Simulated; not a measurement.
# C2H4BrNO: reading failed and doubtful runs

Aim: try 3 inputs for C2H4BrNO as typed, read how each ends, and find what has to change.

Computed with an electronic-structure code, Gaussian basis. Level: the settings change from run to run.

### Step 1. The geometry

The structure was relaxed beforehand with PBE0-D4 in a triple-zeta def2 set.

SMILES `C/N=C(/O)Br`, 9 atoms, charge 0, spin multiplicity 1.

Atoms are counted from 1 here; the program's logs count them from 0.

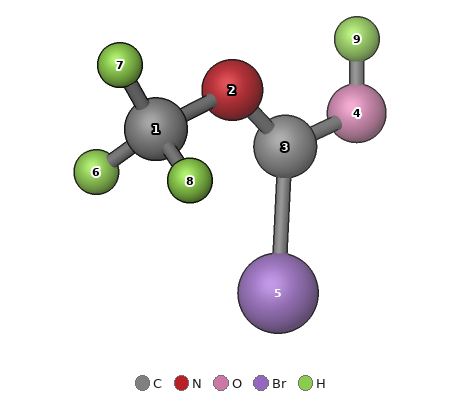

The geometry (carbon grey, nitrogen red, oxygen pink, bromine purple, hydrogen green); atoms are numbered from 1 in the order of the file.

### Step 2. Input 1

in.yaml

```yaml
crystal:
  periodic: [true, true, true]
  atoms:
    - {symbol: C, position_ang: [0.733135, 0.454867, 0.860537]}
    - {symbol: N, position_ang: [-0.005636, -0.599615, 0.273513]}
    - {symbol: C, position_ang: [-0.605631, -0.509467, -0.709180]}
    - {symbol: O, position_ang: [-1.313712, -1.360959, -1.161678]}
    - {symbol: Br, position_ang: [-1.148457, 1.453144, -1.480884]}
    - {symbol: H, position_ang: [1.503553, 1.138393, 0.271582]}
    - {symbol: H, position_ang: [1.458740, 0.139266, 1.609399]}
    - {symbol: H, position_ang: [0.233426, 1.248239, 1.265427]}
    - {symbol: H, position_ang: [-0.911067, -2.163957, -0.861133]}
basis:
  gaussian: {orbitals: def2-SVP}
total_charge: 1
magnetization: {spin_polarized: true, initial_magnetization: 1}
hamiltonian: {xc: {name: wPBEh}}
```

Launch:

```bash
$ dft run in.yaml --threads 4 --pin off --events-out ev --progress --plain --max-ram 10444MiB
```

Standard output:

```text
Error: YAML parse error: error: line 2 column 3: crystal: missing field `lattice` (a structure is typed as `lattice` and `atoms`, a molecule's as `atoms` in Å alone, or read from a run's directory, `checkpoint`)
 --> <input>:2:3
  |
1 | crystal:
2 |   periodic: [true, true, true]
  |   ^ crystal: missing field `lattice` (a structure is typed as `lattice` and `atoms`, a molecule's as `atoms` in Å alone, or read from a run's directory, `checkpoint`)
3 |   atoms:
4 |     - {symbol: C, position_ang: [0.733135, 0.454867, 0.860537]}
  |
```

It took 0.05 s on 4 threads of Arm Neoverse V2, shared host.

Diagnosis: Refused before any calculation. The molecule is marked periodic without a cell. It also asks for charge 1 and multiplicity 2, another species or state than the molecule above. Its coordinates are also moved off the relaxed structure (shortest distance 0.95 Å, against 0.97 Å), and have to be restored too. Fix: set periodic to false, or give a lattice, and set charge and spin to those of the species named.

### Step 3. Input 2

in.yaml

```yaml
crystal:
  periodic: [false, false, false]
  atoms:
    - {symbol: C, position_ang: [0.862529, 0.553591, 0.877572]}
    - {symbol: N, position_ang: [0.175879, -0.537011, 0.238969]}
    - {symbol: C, position_ang: [-0.642005, -0.369578, -0.680933]}
    - {symbol: O, position_ang: [-1.296850, -1.354076, -1.296276]}
    - {symbol: Br, position_ang: [-1.161728, 1.309281, -1.435786]}
    - {symbol: H, position_ang: [1.464150, 1.121936, 0.161189]}
    - {symbol: H, position_ang: [1.524048, 0.156272, 1.646563]}
    - {symbol: H, position_ang: [0.159363, 1.247684, 1.348723]}
    - {symbol: H, position_ang: [-0.996887, -2.174200, -0.877022]}
basis:
  gaussian: {orbitals: pcseg-2, final_grid: {core_spheres: 1, valence_spheres: 1, degree: 1}}
total_charge: -1
magnetization: {spin_polarized: true, initial_magnetization: 1}
hamiltonian: {xc: {name: wB97M-V}}
output: {forces: true}
```

The command is unchanged.

Standard output, shortened:

```text
Functional definition: wB97M-V
  name "wB97M-V"
  cite "Mardirossian & Head-Gordon, J. Chem. Phys. 144, 214110 (2016) doi:10.1063/1.4952647"
  cite "Becke, J. Chem. Phys. 107, 8554 (1997) doi:10.1063/1.475007"
  cite "Vydrov & Van Voorhis, J. Chem. Phys. 133, 244103 (2010) doi:10.1063/1.3521275"
  # Of w^i u^j: cxij and so on, Table III.
[...]
  gx(w, u) = 1 - cx + cx01*u + cx10*w
  gss(w, u) = css00 + css04*u^4 + css10*w + css20*w^2 + css43*w^4*u^3
  gos(w, u) = cos00 + cos10*w + (cos20 + cos21*u)*w^2 + (cos60 + cos61*u)*w^6
[...]
      + integral(e_c_pw_mod_opposite_spin*gos(b97_w_opposite, b97_u_opposite)) + vv10(b, c)
1211 factors; their error is unknown
272 factors; integrals over basis functions are off by at most 1.4e-5 eV
[...]
a density is far from that of the atoms, so the factors are made again for it
1576 factors; integrals over basis functions are off by at most 5.6e-4 eV
[...]
Total energy: -75774.38012696 eV, -2784.6571079463 hartree
Atom 0 at     0.862529     0.553591     0.877572 Å, force   -21.085047   -27.709910   -20.240227 eV/Å
Atom 1 at     0.175879    -0.537011     0.238969 Å, force    10.607086   -26.439081    14.535305 eV/Å
Atom 2 at    -0.642005    -0.369578    -0.680933 Å, force    42.601632    47.788875    41.780911 eV/Å
Atom 3 at    -1.296850    -1.354076    -1.296276 Å, force    19.143751    12.525081    19.751920 eV/Å
Atom 4 at    -1.161728     1.309281    -1.435786 Å, force   -40.241770    -0.571367   -44.296775 eV/Å
Atom 5 at     1.464150     1.121936     0.161189 Å, force    -3.364655    -8.840075     4.867734 eV/Å
Atom 6 at     1.524048     0.156272     1.646563 Å, force    -8.450884    -0.825236    -9.158335 eV/Å
Atom 7 at     0.159363     1.247684     1.348723 Å, force     4.202912    -9.585723    -2.004880 eV/Å
Atom 8 at    -0.996887    -2.174200    -0.877022 Å, force    -3.413024    13.657436    -5.235653 eV/Å
Dipole moment:    -0.089221     0.432646    -0.145168 e Å
```

Run time: 65 s. Hardware: 4 threads of Arm Neoverse V2, shared host; peak memory 1.1 GiB.

Diagnosis: The run converged, but a converged run isn't a right one. The integration grid is far too coarse. It also asks for charge -1 and multiplicity 2, another species or state than the molecule above. Its energy carries the error of the grid. Fix: drop final_grid and take the default grid, and set charge and spin to those of the species named.

### Step 4. Input 3

in.yaml

```yaml
crystal:
  periodic: [false, false, false]
  atoms:
    - {symbol: C, position_ang: [0.862529, 0.553591, 0.877572]}
    - {symbol: N, position_ang: [0.175879, -0.537011, 0.238969]}
    - {symbol: C, position_ang: [-0.642005, -0.369578, -0.680933]}
    - {symbol: O, position_ang: [-1.296850, -1.354076, -1.296276]}
    - {symbol: Br, position_ang: [-1.161728, 1.309281, -1.435786]}
    - {symbol: H, position_ang: [1.464150, 1.121936, 0.161189]}
    - {symbol: H, position_ang: [1.524048, 0.156272, 1.646563]}
    - {symbol: H, position_ang: [0.159363, 1.247684, 1.348723]}
    - {symbol: H, position_ang: [-0.996887, -2.174200, -0.877022]}
basis:
  gaussian: {orbitals: STO-3G}
magnetization: {spin_polarized: true, initial_magnetization: 1}
hamiltonian: {xc: {name: revPBE}}
accuracy: high
```

Launched as before.

Standard output:

```text
Error: a molecule whose nuclei and cores have a total charge of 66 cannot have a net charge of 0 together with 1 unpaired electrons
```

Run time: 0.05 s. Hardware: 4 threads of Arm Neoverse V2, shared host.

What is wrong: The program refused the input. The number of unpaired electrons doesn't fit the electron count. Cure: make charge and initial_magnetization agree: an even electron count takes an even number of unpaired electrons.

### Step 5. Summary

```
input            level      ended                                                            cause    time
    1   wPBEh/def2-SVP    refused                   the molecule is marked periodic without a cell  0.05 s
    2  wB97M-V/pcseg-2  converged                           the integration grid is far too coarse    65 s
    3    revPBE/STO-3G    refused  the number of unpaired electrons doesn't fit the electron count  0.05 s
```

**Reading.** 2 refused, 1 converged. A refusal costs next to no computing time. The dangerous case is the input that converges on a wrong geometry, charge, spin, basis or grid: often only a look at the input shows it.
